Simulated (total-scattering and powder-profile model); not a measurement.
# A simulated diffractometer scan of Mn₂GeO₄

Mn₂GeO₄ (space group Pnma, No. 62), with a = 10.691 Å, b = 6.295 Å and c = 5.064 Å (computed by DFT). The scan is simulated, not measured: kinematic lines for Cu Kα₁ radiation, an instrument's peak width, crystallites of 100 nm, a background and counting noise; each point is the mean of two steps.

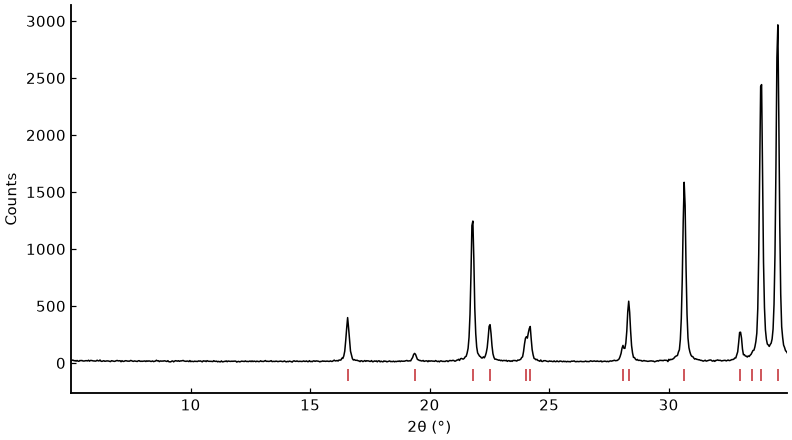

The ticks mark the lines that reach 0.4 % of the strongest. Of the 11 that reach 3 % of the strongest, nine form maxima of their own and two merge with neighbours. The highest peak, at 34.56°, is (121) with d = 2.593 Å.
